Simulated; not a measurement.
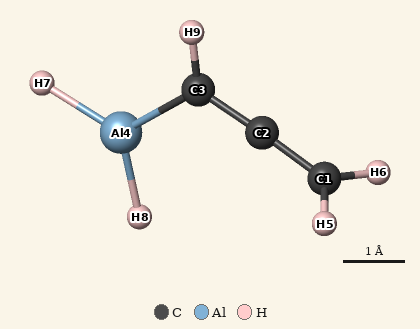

The input geometry (ball-and-stick view, seen at a tilt; atoms are numbered from 1 in the order of the input). Sticks mark near contacts. Bond lengths as drawn: Al–C 1.93 Å, Al–H 1.58 to 1.59 Å, C–C 1.30 Å and C–H 1.08 to 1.09 Å.

Run report: C3H5Al, single-point calculation

The run: single-point calculation of C3H5Al. Method and program: RKS PBE-D4/def2-TZVPP.

The geometry comes from this level: PBE0-D4/def2-TZVP.

Input
```yaml
crystal:
  periodic: [false, false, false]
  atoms:
    - {symbol: C, position_ang: [-0.196242, 1.259476, -1.049764]}
    - {symbol: C, position_ang: [-0.358981, 0.731061, 0.129013]}
    - {symbol: C, position_ang: [-0.484215, 0.147145, 1.288377]}
    - {symbol: Al, position_ang: [0.363461, -1.577580, 1.512293]}
    - {symbol: H, position_ang: [0.646034, 1.909556, -1.258636]}
    - {symbol: H, position_ang: [-0.904725, 1.072324, -1.848903]}
    - {symbol: H, position_ang: [0.250069, -2.337702, 2.900760]}
    - {symbol: H, position_ang: [1.155843, -2.185675, 0.284122]}
    - {symbol: H, position_ang: [-1.054687, 0.656403, 2.064215]}
basis:
  gaussian: {orbitals: def2-TZVPP}
hamiltonian: {xc: pbe, dispersion: d4}
```

Run on 2 threads of Arm Neoverse V1, 95 GiB of memory available, shared host.

Launch command:
```bash
dft run in.yaml --threads 2 --pin off --events-out ev --progress --plain --max-ram 4352MiB
```

Log
```
Functional definition: PBE
  name "PBE"
  cite "Perdew, Burke & Ernzerhof, Phys. Rev. Lett. 77, 3865 (1996) doi:10.1103/PhysRevLett.77.3865"
  parent pbe
  parameter kappa = 0.804
  parameter beta = 0.06672455060314922
  exchange = pbe_x(kappa = kappa, mu = beta*pi^2/3)
  correlation = pbe_c(beta = beta)
1104 factors; their error is unknown
mean field evaluation 1: about -9769.1070 eV, gradient 6.7e1 eV
mean field evaluation 2: about -9735.8601 eV, gradient 1.1e2 eV
mean field evaluation 4: about -9779.8052 eV, gradient 1.9e1 eV
mean field evaluation 8: about -9780.6596 eV, gradient 1.2e-1 eV
mean field evaluation 16: about -9780.6410 eV, gradient 1.5e-4 eV
mean field -9780.64102245 eV, -359.4319280186 hartree, gradient 4.8e-5 eV, S^2 0.000000; 0 other end points of the search recorded, 0 dependent functions left out
reference -9780.64106936 eV, -359.4319297425 hartree; 18, 18 occupied and 187, 187 virtual orbitals, 1104 factors
Total energy: -9780.79855428 eV, -359.4377172064 hartree
```

Summary

- outcome: converged
- total energy: −9780.7986 eV
- mean-field energy: −9780.6411 eV
- dispersion energy: −0.1575 eV
- SCF solution under orbital rotations: stable
- wall time: 2.4 s (CPU time 4.6 s)
- peak memory: 0.21 GiB
